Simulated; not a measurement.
**Single-point calculation, with input and output: SnBH4SOF**

- system: SnBH4SOF, SMILES OB(F)[S][SnH3]
- method: RKS r2SCAN50-d4/def2-SVPD

The geometry comes from this level: PBE0-D4/def2-TZVP. Figures and captions count atoms from 1; the log counts them from 0 in places.

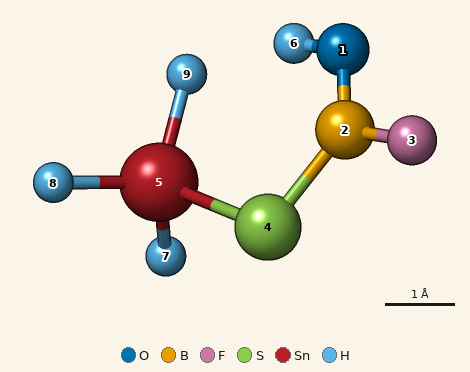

Figure 1. The structure (ball-and-stick view, seen at a tilt; atoms are numbered from 1 in the order of the input). Sticks mark near contacts. Bond lengths as drawn: B–F 1.33 Å, B–O 1.35 Å, B–S 1.83 Å, H–O 0.96 Å, H–Sn 1.70 to 1.72 Å and S–Sn 2.40 Å.

## Summary

| quantity | value |
| --- | --- |
| outcome | converged |
| total energy | −22164.8712 eV |
| mean-field energy | −22164.7980 eV |
| dispersion energy | −0.0731 eV |
| SCF solution under orbital rotations | stable |
| largest force (length of the vector) | 0.747 eV/Å |
| dipole moment | 4.18 D |
| hardware | 4 threads of Arm Neoverse V2, 23 GiB of memory available, shared host |
| wall time | 5.5 s (CPU time 19 s) |
| peak memory | 0.48 GiB |

## The input
```yaml
crystal:
  periodic: [false, false, false]
  atoms:
    - {symbol: O, position_ang: [1.897515, 0.380006, 0.518027]}
    - {symbol: B, position_ang: [1.665059, -0.504353, -0.472224]}
    - {symbol: F, position_ang: [2.732843, -1.056452, -1.034492]}
    - {symbol: S, position_ang: [0.069118, -1.064256, -1.164537]}
    - {symbol: Sn, position_ang: [-1.584153, 0.149090, 0.088351]}
    - {symbol: H, position_ang: [1.111386, 0.767316, 0.913922]}
    - {symbol: H, position_ang: [-2.467698, 1.126706, -0.986432]}
    - {symbol: H, position_ang: [-2.580299, -0.970553, 0.891542]}
    - {symbol: H, position_ang: [-0.755270, 1.126197, 1.228642]}
basis:
  gaussian: {orbitals: def2-SVPD}
hamiltonian: {xc: {name: r2SCAN50}, dispersion: d4}
output: {forces: true}
```

Launch command:
```bash
dft run in.yaml --threads 4 --pin off --events-out ev --progress --plain --max-ram 10444MiB
```

## Log
```
Functional definition: r2SCAN50
  name "r2SCAN50"
  cite "Bursch, Neugebauer, Ehlert & Grimme, J. Chem. Phys. 156, 134105 (2022) doi:10.1063/5.0086040"
  cite "Furness, Kaplan, Ning, Perdew & Sun, J. Phys. Chem. Lett. 11, 8208 (2020) doi:10.1021/acs.jpclett.0c02405"
  cite "Furness, Kaplan, Ning, Perdew & Sun, J. Phys. Chem. Lett. 11, 9248 (2020) doi:10.1021/acs.jpclett.0c03077"
  parent r2scan
  parameter a = 0.5
  parameter k0 = 0.174
  parameter k1 = 0.065
  parameter a1 = 4.9479
  exchange = (1 - a)*r2scan_x(k0 = k0, k1 = k1, a1 = a1) + a*exact_x
  correlation = r2scan_c
1628 factors; integrals over basis functions are off by at most 8.1e-4 eV
mean field evaluation 1: about -22160.9884 eV, gradient 4.5e1 eV
mean field evaluation 2: about -22160.7678 eV, gradient 4.8e1 eV
mean field evaluation 4: about -22164.6250 eV, gradient 1.7e0 eV
mean field evaluation 8: about -22164.7979 eV, gradient 1.7e-1 eV
mean field evaluation 16: about -22164.7980 eV, gradient 7.5e-5 eV
mean field -22164.79802609 eV, -814.5413036191 hartree, gradient 7.5e-5 eV, S^2 0.000000; 0 other end points of the search recorded, 0 dependent functions left out
the calculation of the forces begins
reference -22164.79803717 eV, -814.5413040261 hartree; 32, 32 occupied and 125, 125 virtual orbitals, 1628 factors
Total energy: -22164.87115357 eV, -814.5439910044 hartree
Atom 0 at     1.897515     0.380006     0.518027 Å, force    -0.688920    -0.178956    -0.228251 eV/Å
Atom 1 at     1.665059    -0.504353    -0.472224 Å, force     0.348542     0.167081     0.203058 eV/Å
Atom 2 at     2.732843    -1.056452    -1.034492 Å, force    -0.289742     0.153505     0.156142 eV/Å
Atom 3 at     0.069118    -1.064256    -1.164537 Å, force     0.192474     0.027016     0.038112 eV/Å
Atom 4 at    -1.584153     0.149090     0.088351 Å, force    -0.221473     0.146455     0.149731 eV/Å
Atom 5 at     1.111386     0.767316     0.913922 Å, force     0.521902    -0.208732    -0.209504 eV/Å
Atom 6 at    -2.467698     1.126706    -0.986432 Å, force     0.093832    -0.096559     0.090756 eV/Å
Atom 7 at    -2.580299    -0.970553     0.891542 Å, force     0.103256     0.094524    -0.080017 eV/Å
Atom 8 at    -0.755270     1.126197     1.228642 Å, force    -0.059872    -0.104334    -0.120026 eV/Å
Dipole moment:    -0.736598     0.327726     0.326995 e Å
```

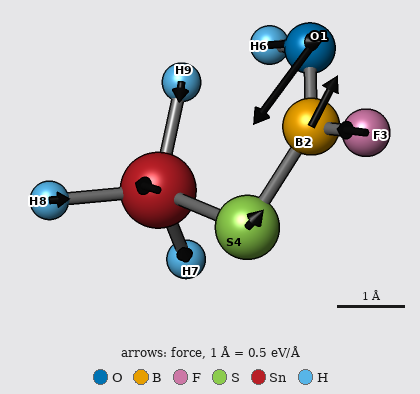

Figure 2. Forces on the atoms as black arrows (ball-and-stick view, seen at an oblique angle; atoms are numbered from 1 in the order of the input). The largest act on O1 (0.75 eV/Å); H6 (0.60 eV/Å); B2 (0.44 eV/Å); F3 (0.36 eV/Å), among others. The geometry is not a stationary point of this energy.
